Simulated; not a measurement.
## V_N-Pt_Al (+2) in a 72-atom cell of AlN (P6_3mc)

Aim: the structure, spin and electronic states of V_N-Pt_Al in AlN (P6_3mc) with charge +2. The model is a cell of 72 host atoms with 1 site emptied and Pt put on another atom's site.

Calculated with an electronic-structure code; plane-wave PAW DFT, r2SCAN; relaxation and single points of a defect supercell at fixed charge in a uniform background.

### Step 1. The starting structure

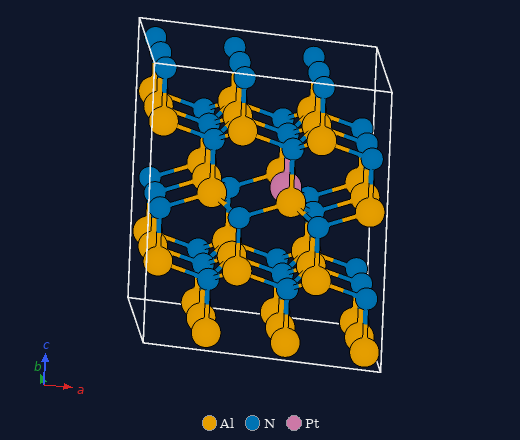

The starting structure, seen slightly off an axis (aluminium orange, nitrogen blue, platinum pink).

The cell holds 71 atoms: 35 Al, 35 N and 1 Pt. Cell: a = 9.320 Å, b = 9.320 Å, c = 9.956 Å, α = 90.0°, β = 90.0°, γ = 120.0°. It derives from AlN (space group P6_3mc). Nearest the centre at fractional (0.667, 0.500, 0.470): Pt57 at 0.94 Å, Al33 at 2.37 Å, N63 at 2.37 Å, Al26 at 2.39 Å, N66 at 2.39 Å, N58 at 2.39 Å, Al34 at 2.39 Å, N59 at 2.92 Å. The cell carries charge +2.

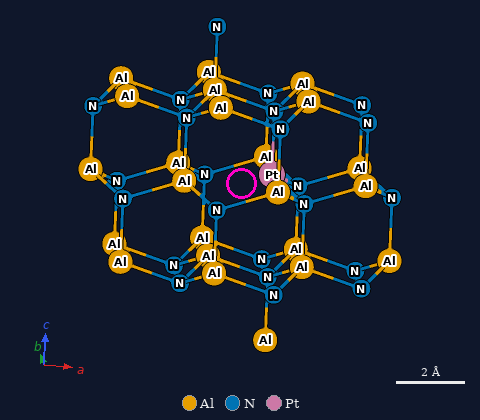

The atoms within 5 Å of the centre. A ring marks the centre wherever it is empty.

Structure file:

```xyz
71
Lattice="9.3196 0.0000 0.0000 -4.6598 8.0710 0.0000 0.0000 0.0000 9.9565" Properties=species:S:1:pos:R:3 pbc="T T T"
Al    1.5533    0.8968    2.4852
Al    0.0000    1.7936    4.9743
N     1.5533    0.8968    4.3848
N     0.0000    1.7936    1.8957
Al    1.5533    0.8968    7.4634
Al    0.0000    1.7936    9.9525
N     1.5533    0.8968    9.3631
N     0.0000    1.7936    6.8739
Al    0.0000    3.5871    2.4852
Al   -1.5533    4.4839    4.9743
N     0.0000    3.5871    4.3848
N    -1.5533    4.4839    1.8957
Al    0.0000    3.5871    7.4634
Al   -1.5533    4.4839    9.9525
N     0.0000    3.5871    9.3631
N    -1.5533    4.4839    6.8739
Al   -1.5533    6.2774    2.4852
Al   -3.1065    7.1742    4.9743
N    -1.5533    6.2774    4.3848
N    -3.1065    7.1742    1.8957
Al   -1.5533    6.2774    7.4634
Al   -3.1065    7.1742    9.9525
N    -1.5533    6.2774    9.3631
N    -3.1065    7.1742    6.8739
Al    4.6598    0.8968    2.4852
Al    3.1065    1.7936    4.9743
N     4.6598    0.8968    4.3848
N     3.1065    1.7936    1.8957
Al    4.6598    0.8968    7.4634
Al    3.1065    1.7936    9.9525
N     4.6598    0.8968    9.3631
N     3.1065    1.7936    6.8739
Al    3.1065    3.5871    2.4852
Al    1.5533    4.4839    4.9743
N     1.5533    4.4839    1.8957
Al    3.1065    3.5871    7.4634
Al    1.5533    4.4839    9.9525
N     3.1065    3.5871    9.3631
N     1.5533    4.4839    6.8739
Al    1.5533    6.2774    2.4852
Al    0.0000    7.1742    4.9743
N     1.5533    6.2774    4.3848
N     0.0000    7.1742    1.8957
Al    1.5533    6.2774    7.4634
Al    0.0000    7.1742    9.9525
N     1.5533    6.2774    9.3631
N     0.0000    7.1742    6.8739
Al    7.7663    0.8968    2.4852
Al    6.2130    1.7936    4.9743
N     7.7663    0.8968    4.3848
N     6.2130    1.7936    1.8957
Al    7.7663    0.8968    7.4634
Al    6.2130    1.7936    9.9525
N     7.7663    0.8968    9.3631
N     6.2130    1.7936    6.8739
Al    6.2130    3.5871    2.4852
Pt    4.6598    4.4839    4.9743
N     6.2130    3.5871    4.3848
N     4.6598    4.4839    1.8957
Al    6.2130    3.5871    7.4634
Al    4.6598    4.4839    9.9525
N     6.2130    3.5871    9.3631
N     4.6598    4.4839    6.8739
Al    4.6598    6.2774    2.4852
Al    3.1065    7.1742    4.9743
N     4.6598    6.2774    4.3848
N     3.1065    7.1742    1.8957
Al    4.6598    6.2774    7.4634
Al    3.1065    7.1742    9.9525
N     4.6598    6.2774    9.3631
N     3.1065    7.1742    6.8739
```

Screening for the image-charge correction: ε∞ = (4.49, 4.49, 4.72), ε0 = (8.15, 8.15, 9.65), computed on the host (DFPT, PBEsol, on the r2SCAN cell), and a cell off the functional's own equilibrium shifts the ionic part.

The cell's shortest repeat is 9.3 Å.

### Step 2. Geometry, r2SCAN

Each atom starts 0.05 Å or so off its site in a random direction: a symmetric start keeps its symmetry, and would miss off-centre moves and Jahn–Teller distortions. Forces are taken at one point at (¼, ¼, ¼). The cell holds 2 electrons fewer than the neutral one, with a uniform background that keeps it neutral on the whole.

The input, qp2.relax/input.yaml:

```yaml
crystal:
  lattice:
    - [9.31956554, 9.0e-08, 0.0]
    - [-4.65978284, 8.07098046, 0.0]
    - [0.0, 0.0, 9.95647772]
  atoms:
    - { symbol: Al, position: [0.22222222, 0.11111111, 0.24960167] }
    - { symbol: Al, position: [0.11111111, 0.22222222, 0.49960167] }
    - { symbol: "N", position: [0.22222222, 0.11111111, 0.44039833] }
    - { symbol: "N", position: [0.11111111, 0.22222222, 0.19039833] }
    - { symbol: Al, position: [0.22222222, 0.11111111, 0.74960167] }
    - { symbol: Al, position: [0.11111111, 0.22222222, 0.99960167] }
    - { symbol: "N", position: [0.22222222, 0.11111111, 0.94039833] }
    - { symbol: "N", position: [0.11111111, 0.22222222, 0.69039833] }
    - { symbol: Al, position: [0.22222222, 0.44444444, 0.24960167] }
    - { symbol: Al, position: [0.11111111, 0.55555556, 0.49960167] }
    - { symbol: "N", position: [0.22222222, 0.44444444, 0.44039833] }
    - { symbol: "N", position: [0.11111111, 0.55555556, 0.19039833] }
    - { symbol: Al, position: [0.22222222, 0.44444444, 0.74960167] }
    - { symbol: Al, position: [0.11111111, 0.55555556, 0.99960167] }
    - { symbol: "N", position: [0.22222222, 0.44444444, 0.94039833] }
    - { symbol: "N", position: [0.11111111, 0.55555556, 0.69039833] }
    - { symbol: Al, position: [0.22222222, 0.77777778, 0.24960167] }
    - { symbol: Al, position: [0.11111111, 0.88888889, 0.49960167] }
    - { symbol: "N", position: [0.22222222, 0.77777778, 0.44039833] }
    - { symbol: "N", position: [0.11111111, 0.88888889, 0.19039833] }
    - { symbol: Al, position: [0.22222222, 0.77777778, 0.74960167] }
    - { symbol: Al, position: [0.11111111, 0.88888889, 0.99960167] }
    - { symbol: "N", position: [0.22222222, 0.77777778, 0.94039833] }
    - { symbol: "N", position: [0.11111111, 0.88888889, 0.69039833] }
    - { symbol: Al, position: [0.55555556, 0.11111111, 0.24960167] }
    - { symbol: Al, position: [0.44444444, 0.22222222, 0.49960167] }
    - { symbol: "N", position: [0.55555556, 0.11111111, 0.44039833] }
    - { symbol: "N", position: [0.44444444, 0.22222222, 0.19039833] }
    - { symbol: Al, position: [0.55555556, 0.11111111, 0.74960167] }
    - { symbol: Al, position: [0.44444444, 0.22222222, 0.99960167] }
    - { symbol: "N", position: [0.55555556, 0.11111111, 0.94039833] }
    - { symbol: "N", position: [0.44444444, 0.22222222, 0.69039833] }
    - { symbol: Al, position: [0.55555556, 0.44444444, 0.24960167] }
    - { symbol: Al, position: [0.44444444, 0.55555556, 0.49960167] }
    - { symbol: "N", position: [0.44444444, 0.55555556, 0.19039833] }
    - { symbol: Al, position: [0.55555556, 0.44444444, 0.74960167] }
    - { symbol: Al, position: [0.44444444, 0.55555556, 0.99960167] }
    - { symbol: "N", position: [0.55555556, 0.44444444, 0.94039833] }
    - { symbol: "N", position: [0.44444444, 0.55555556, 0.69039833] }
    - { symbol: Al, position: [0.55555556, 0.77777778, 0.24960167] }
    - { symbol: Al, position: [0.44444444, 0.88888889, 0.49960167] }
    - { symbol: "N", position: [0.55555556, 0.77777778, 0.44039833] }
    - { symbol: "N", position: [0.44444444, 0.88888889, 0.19039833] }
    - { symbol: Al, position: [0.55555556, 0.77777778, 0.74960167] }
    - { symbol: Al, position: [0.44444444, 0.88888889, 0.99960167] }
    - { symbol: "N", position: [0.55555556, 0.77777778, 0.94039833] }
    - { symbol: "N", position: [0.44444444, 0.88888889, 0.69039833] }
    - { symbol: Al, position: [0.88888889, 0.11111111, 0.24960167] }
    - { symbol: Al, position: [0.77777778, 0.22222222, 0.49960167] }
    - { symbol: "N", position: [0.88888889, 0.11111111, 0.44039833] }
    - { symbol: "N", position: [0.77777778, 0.22222222, 0.19039833] }
    - { symbol: Al, position: [0.88888889, 0.11111111, 0.74960167] }
    - { symbol: Al, position: [0.77777778, 0.22222222, 0.99960167] }
    - { symbol: "N", position: [0.88888889, 0.11111111, 0.94039833] }
    - { symbol: "N", position: [0.77777778, 0.22222222, 0.69039833] }
    - { symbol: Al, position: [0.88888889, 0.44444444, 0.24960167] }
    - { symbol: Pt, position: [0.77777778, 0.55555556, 0.49960167] }
    - { symbol: "N", position: [0.88888889, 0.44444444, 0.44039833] }
    - { symbol: "N", position: [0.77777778, 0.55555556, 0.19039833] }
    - { symbol: Al, position: [0.88888889, 0.44444444, 0.74960167] }
    - { symbol: Al, position: [0.77777778, 0.55555556, 0.99960167] }
    - { symbol: "N", position: [0.88888889, 0.44444444, 0.94039833] }
    - { symbol: "N", position: [0.77777778, 0.55555556, 0.69039833] }
    - { symbol: Al, position: [0.88888889, 0.77777778, 0.24960167] }
    - { symbol: Al, position: [0.77777778, 0.88888889, 0.49960167] }
    - { symbol: "N", position: [0.88888889, 0.77777778, 0.44039833] }
    - { symbol: "N", position: [0.77777778, 0.88888889, 0.19039833] }
    - { symbol: Al, position: [0.88888889, 0.77777778, 0.74960167] }
    - { symbol: Al, position: [0.77777778, 0.88888889, 0.99960167] }
    - { symbol: "N", position: [0.88888889, 0.77777778, 0.94039833] }
    - { symbol: "N", position: [0.77777778, 0.88888889, 0.69039833] }
  host:
    repeats: [3, 3, 2]
    atoms:
      - { symbol: Al, position: [0.66666667, 0.33333333, 0.49920333] }
      - { symbol: Al, position: [0.33333333, 0.66666667, 0.99920333] }
      - { symbol: "N", position: [0.66666667, 0.33333333, 0.88079667] }
      - { symbol: "N", position: [0.33333333, 0.66666667, 0.38079667] }
total_charge: 2
basis:
  ecutwfc: 500
  xc_grid: 2
hamiltonian:
  xc: r2scan
  pseudopotentials: { kind: paw, paw: { folder: soft_1 } }
kpoints:
  mp_grid: { grid: [1, 1, 1], shift: [0.25, 0.25, 0.25] }
scf:
  occupations: { method: fixed }
  max_iter: 60
output:
  forces: true
  charged_corrections:
    epsilon: [4.49, 4.49, 4.72]
    static_epsilon: [8.15, 8.15, 9.65]
    defect_position: [0.666667, 0.5, 0.47]
relax:
  f_tol: 0.02
  max_steps: 80
  random_displacement: { amplitude: 0.05, seed: 6484 }
checkpoint:
  write: "../qp2.relax.run"
  compress: false
  write_wavefunctions: true
  write_every: 100000
```

Started as:

```
dft run input.yaml --threads 4 --pin off --max-ram 15073MiB --backend cpu --events-out ev --progress --plain --runs-dir out
```

Numbers of over 12 decimals in the logs are rounded to 6 here.

What it wrote:

```text
[... repeated set-up lines and file paths are left out, and long positions are rounded to six places ...]
Engine: dft, aarch64-unknown-linux-gnu
Pseudopotentials: kind: paw
Pseudopotential: Al, paw, valence charge 3, recommended cutoff 500 eV (meta_gga), soft_1/Al.paw
Pseudopotential: N, paw, valence charge 5, recommended cutoff 500 eV (meta_gga), soft_1/N.paw
Pseudopotential: Pt, paw, valence charge 18, recommended cutoff 500 eV (meta_gga), soft_1/Pt.paw
Functional definition: r2SCAN
  parameter k0 = 0.174
  parameter k1 = 0.065
  parameter a1 = 4.9479
  exchange = r2scan_x(k0 = k0, k1 = k1, a1 = a1)
  correlation = r2scan_c
Crystal: 71 atoms, lattice volume = 748.907 Å³
Basis set: ecut = 500 eV, 18913 PW (Γ), exchange–correlation on 144×144×150 points (8 copies of the dense FFT grid, shifted against one another)
Bands: 219, of which v1, the nominal top of the filled ones, is band 148 counted from 1 (147 counted from 0)
Symmetry: 1 space group operations
k-points: 1
Non-local potential: Al, projectors of the file, l = 0: 2, l = 1: 2, l = 2: 1
Non-local potential: N, projectors of the file, l = 0: 2, l = 1: 2, l = 2: 1
Non-local potential: Pt, projectors of the file, l = 0: 3, l = 1: 2, l = 2: 2, l = 3: 1
PAW form: soft (Blöchl's): semilocal exchange-correlation on the pseudo side does not see the compensation charge
PAW frozen core: Al, regenerated for the run's functional (the file was generated under x = pbe(κ = 0.804, μ = 0.219515), c = pbe(β = 0.066725))
PAW frozen core: N, regenerated for the run's functional (the file was generated under x = pbe(κ = 0.804, μ = 0.219515), c = pbe(β = 0.066725))
PAW frozen core: Pt, regenerated for the run's functional (the file was generated under x = pbe(κ = 0.804, μ = 0.219515), c = pbe(β = 0.066725))
PAW one-centre angular grid: Al, 302 points (default); XC on 160 Gauss nodes
PAW one-centre angular grid: N, 302 points (default); XC on 160 Gauss nodes
PAW one-centre angular grid: Pt, 590 points (default); XC on 160 Gauss nodes
Initial density: superposition of atomic densities (chi_scale 0.1, normalization cell, long waves kept (reshape's long-wave potential 0.22 eV rms))
Initial wavefunctions: pseudopotential atomic-orbital guess
Functional: x = r2scan, c = r2scan; τ floored in thin density (d = 2e-4 eV/Å³)
SCF iter   1: F=—  HF=-45085.221377 eV  |F-HF|=—  |Δ(HF+E_count)|=         —  Δρ=1.41e-1  dr2=1.85e2  dr2_τ=2.01e1  ethr=3.10e-3  ⟨swp⟩=5.0  Hψ=677  notcnv=0  defer=69
preconditioner: auto → Resta (q_TF=auto, 2.337 Å⁻¹)  ε∞=3.4  [insulator: Δε(μ)=0.217 eV  Ē_g=14.952 eV  n_scr=162 (ndim 8)  ℏωp=23.0 eV  f_vac=0.000  ε∞_Penn≈3.4]
SCF iter   2: F=—  HF=-45040.099202 eV  |F-HF|=—  |Δ(HF+E_count)|=    4.51e1  Δρ=5.03e-2  dr2=1.48e1  dr2_τ=5.10e0  ethr=3.10e-3  ⟨swp⟩=4.0  Hψ=525  notcnv=0  defer=69
SCF iter   3: F=—  HF=-45043.978868 eV  |F-HF|=—  |Δ(HF+E_count)|=    3.88e0  Δρ=3.18e-2  dr2=8.58e0  dr2_τ=9.18e-1  ethr=3.10e-3  ⟨swp⟩=3.0  Hψ=378  notcnv=0  defer=69
SCF iter   4: F=—  HF=-45043.840865 eV  |F-HF|=—  |Δ(HF+E_count)|=   1.38e-1  Δρ=1.99e-2  dr2=4.05e0  dr2_τ=4.41e-1  ethr=2.90e-3  ⟨swp⟩=3.0  Hψ=377  notcnv=0  defer=69
SCF iter   5: F=—  HF=-45043.642947 eV  |F-HF|=—  |Δ(HF+E_count)|=   1.98e-1  Δρ=8.13e-3  dr2=6.14e-1  dr2_τ=6.65e-2  ethr=1.37e-3  ⟨swp⟩=2.0  Hψ=229  notcnv=0  defer=69
SCF iter   6: F=—  HF=-45043.589967 eV  |F-HF|=—  |Δ(HF+E_count)|=   5.30e-2  Δρ=2.65e-3  dr2=4.32e-2  dr2_τ=2.12e-3  ethr=2.08e-4  ⟨swp⟩=2.0  Hψ=263  notcnv=0  defer=69
SCF iter   7: F=—  HF=-45043.591527 eV  |F-HF|=—  |Δ(HF+E_count)|=   1.56e-3  Δρ=8.69e-4  dr2=6.59e-3  dr2_τ=9.99e-4  ethr=1.46e-5  ⟨swp⟩=2.0  Hψ=303  notcnv=0  defer=69
SCF iter   8: F=—  HF=-45043.590817 eV  |F-HF|=—  |Δ(HF+E_count)|=   7.10e-4  Δρ=3.46e-4  dr2=6.59e-4  dr2_τ=8.22e-5  ethr=2.22e-6  ⟨swp⟩=2.0  Hψ=364  notcnv=0  defer=69
[...]
relax step   8: F+E_penalty+E_count = -45046.90412933 eV  Δ(F+E_penalty+E_count) = +3.952e-3 eV  max|allowed force component| = 2.316e-1 eV/Å  Δτ_max = 0.0400 Å  (8 SCF iters, dr2 threshold 4.74e-7 eV, rejected (line search))
relax step  10: F+E_penalty+E_count = -45046.90971615 eV  Δ(F+E_penalty+E_count) = -1.892e-4 eV  max|allowed force component| = 1.772e-2 eV/Å  Δτ_max = 0.0047 Å  (7 SCF iters, accepted)
NSCF: frozen V_eff on 1 k-points
[...]
SCF 11 converged in 2 iterations: F = -45046.909716 eV  dr2 = 4.37e-9
NSCF: frozen V_eff on 1 k-points
[...]
SCF converged after 2 iterations
Free energy (F): -45046.909716 eV
Harris-Foulkes:  -45046.909716 eV  (|F-HF|=4.20e-9)
Internal energy: -45046.909716 eV  (E = F + TS)
E sigma→0 (E₀):  -45046.909716 eV
Fermi energy:    8.191798 eV
--- Per-component energies (eV) ---
  E_band       = 26.446902
  E_kinetic    = 6082.433047
  E_local      = -10629.980639  (includes V_loc(G=0)·N_el)
  E_nonlocal   = 1729.908326
  E_hartree    = 4094.034349
  E_xc         = -3567.819436
  E_vxc        = -4394.105785  (∫ρ·V_xc dr)
  E_paw        = -30680.893913  (= ΣΔE_a)
  E_vpaw       = -1188.412186  (= ΣTr[D̂ρ^β])
  E_aug_tail   = 0.001038  (compensation charges beyond the density's cutoff)
  E_vtau       = 238.534777  (kinetic-family band-sum trace: ∫τ·v_τ [+ j·A + Jᵃ·Aᵃ] dr)
  E_ewald      = -12071.222320
  E_core_change = -3.370168  (= ΣΔE_core)
  E_smearing   = -0.000000  (= −TS)
  E_closure    = 0.000000  (closes the sum)
  E_deformation_potential = 34.690910  (in the stress; not in F)
  Σ components = -45046.909716   (vs F -45046.909716, Δ=0.00e0)
--- Forces (eV/Å), atoms counted from 1 ---
  atom   1  Al     0.00129307     0.00085732    -0.00019173
  atom   2  Al     0.00081723    -0.00056209    -0.00079623
  [... 23 atoms left out ...]
  atom  26  Al     0.00013662     0.00615467    -0.00194656
  [... 6 atoms left out ...]
  atom  33  Al    -0.00619396     0.00027849     0.00072600
  atom  34  Al     0.00726857    -0.00622791    -0.00307970
  [... 1 atom left out ...]
  atom  36  Al     0.00129358    -0.00014155    -0.00245245
  [... 20 atoms left out ...]
  atom  57  Pt     0.00413410     0.00349156     0.01794820
  atom  58  N     -0.00128020    -0.00066338     0.00176166
  atom  59  N     -0.00062481    -0.00278997    -0.00585086
  [... 3 atoms left out ...]
  atom  63  N     -0.00267599    -0.00213402    -0.00952874
  atom  64  Al     0.00103185     0.00237887     0.00228344
  [... 1 atom left out ...]
  atom  66  N     -0.00636743     0.00394085    -0.00197624
  [... 5 atoms left out ...]
  max |Σ_I F_I| component: 1.45e-2 eV/Å
--- Charged-cell corrections in eV (Makov–Payne, q = +2.000 e, ε = [8.150, 8.150, 9.650]) ---
  F (periodic)     = -45046.909716  (uncorrected; the corrections below are reported, never added to it)
  E_corr1          = +1.051110  (monopole, q²α_M/2ε̄L, of the cell on which ε is isotropic)
  F Makov-Payne    = -45045.858606  (F + E_corr1; no measured alignment; for a localised charge, not one spread in a band: unchecked)
  no potential alignment in this run, which stands beside a crystal: run the host's input off dft write-host-input, and read the two finished runs by dft place-levels (neither reads a slab, a wire or a sheet, whose cell leaves a vacuum)
--- Band table (eV) ---
  k-point 0: bands = ["-92.7430", "-46.4718", "-46.2625", "-46.0480", [... 211 left out ...] "17.9724", "18.0028", "18.0332", "18.0943"]
--- Relaxed structure (10 steps of the walk, 8 accepted, 0 SCFs on fresh bases) ---
  F+E_penalty+E_count = -45046.90971615 eV   max|allowed force component| = 1.772e-2 eV/Å
  atoms:
    - { symbol: Al, position: [0.222222, 0.110808, 0.250139] }
    - { symbol: Al, position: [0.112857, 0.222715, 0.501440] }
    [... 23 atoms left out ...]
    - { symbol: Al, position: [0.439138, 0.199447, 0.509106] }
    [... 6 atoms left out ...]
    - { symbol: Al, position: [0.556202, 0.444531, 0.220864] }
    - { symbol: Al, position: [0.449496, 0.571291, 0.507199] }
    [... 1 atom left out ...]
    - { symbol: Al, position: [0.555489, 0.443716, 0.750769] }
    [... 20 atoms left out ...]
    - { symbol: Pt, position: [0.755304, 0.542793, 0.472337] }
    - { symbol: N, position: [0.894474, 0.426247, 0.439615] }
    - { symbol: N, position: [0.782673, 0.556535, 0.204545] }
    [... 3 atoms left out ...]
    - { symbol: N, position: [0.776027, 0.552768, 0.682316] }
    - { symbol: Al, position: [0.890998, 0.786411, 0.248916] }
    [... 1 atom left out ...]
    - { symbol: N, position: [0.886811, 0.795765, 0.438332] }
    [... 5 atoms left out ...]
```

Elapsed: 2.1 min, on 4 threads of Arm Neoverse V2, shared host; peak memory 1.7 GiB.

The steps of the relaxation:

```csv
step,energy less that of the first step (eV),largest force component (eV/Å)
1,0.0000,4.2543
2,-2.1713,2.0371
3,-3.0950,0.6324
4,-3.0815,0.9417
5,-3.3062,0.1754
6,-3.3148,0.0880
7,-3.3173,0.0438
8,-3.3133,0.2316
9,-3.3187,0.0324
10,-3.3189,0.0177
```

Relaxation steps 4, 8 were tried and not accepted.

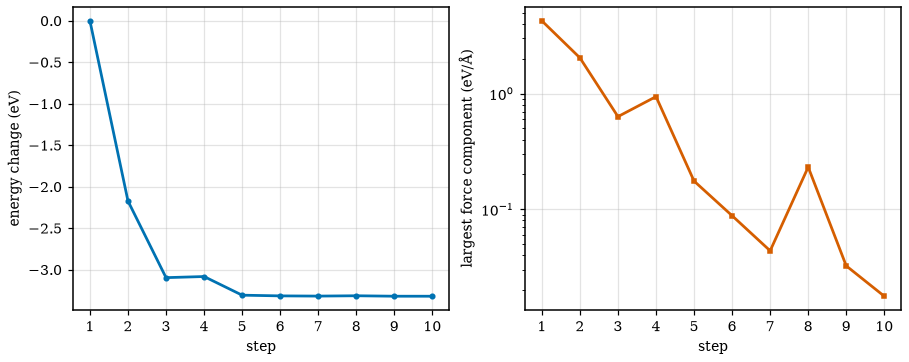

Energy and largest force along the relaxation.

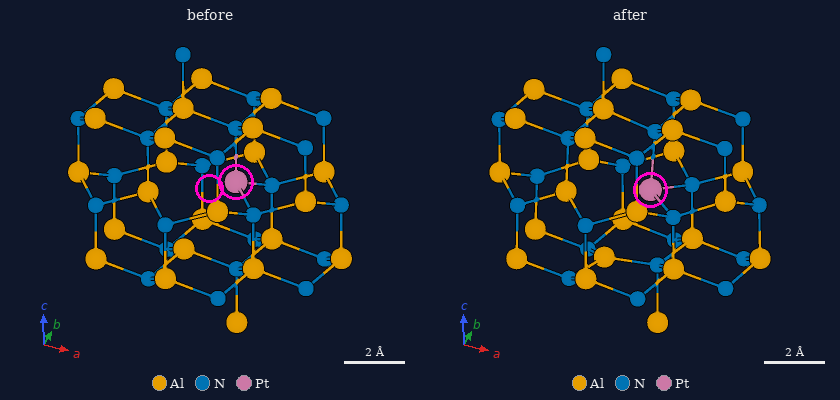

Before and after: the atoms that start within 5 Å of the centre. Pt57, which moves most, is ringed if it is among them. A ring with no atom in it marks the empty centre.

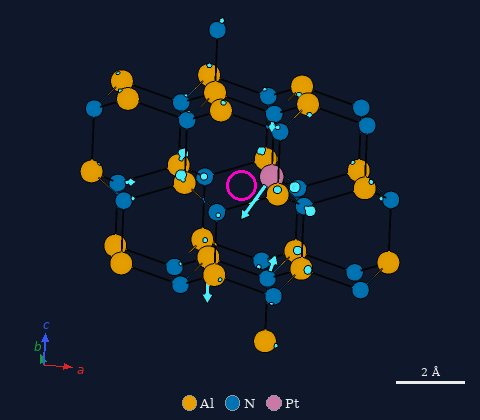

Displacements in the relaxation from the typed sites near the centre, exaggerated, the mean shift taken out; the longest in the cell stands for 0.33 Å. A ring marks the centre wherever it is empty.

The atoms that moved most (Å, from the sites as typed, ahead of the random displacement, the mean shift of all atoms taken out):

```csv
atom,dx,dy,dz,length
Pt57,-0.153,-0.096,-0.274,0.329
Al33,0.002,0.008,-0.289,0.289
Al26,0.053,-0.177,0.092,0.206
N58,0.134,-0.140,-0.011,0.193
N66,-0.107,0.152,-0.023,0.187
Al34,-0.030,0.134,0.073,0.156
N59,0.038,0.015,0.138,0.144
Al65,-0.062,0.055,0.040,0.092
```

The largest force component ends at 0.0177 eV/Å, within the tolerance of 0.02 eV/Å. The energy fell by 3.32 eV, counted from the randomly displaced start.

The atoms nearest to the centre after the run:

```csv
atom,distance (Å)
Pt57,0.716
N63,2.291
Al34,2.453
N66,2.500
N58,2.556
Al26,2.560
Al33,2.636
N59,2.804
```

[end of part 1 of 2]

[Logs are printed without paths, hosts, clocks, repeated set-up lines and the standing remarks that a program may print on its own settings, such as how far it seeks lower states.]

[Hosts, paths, dates, database ids (printed as entryN), source tags and the programs' standing remarks are cut or masked in the printed files.]

[A defect's name tells the site on which it was built; relaxed atoms can leave that site.]

[For some hosts the program warned that the k-mesh of the response run may be too coarse for force constants and the static dielectric constant; such warnings are not shown here.]
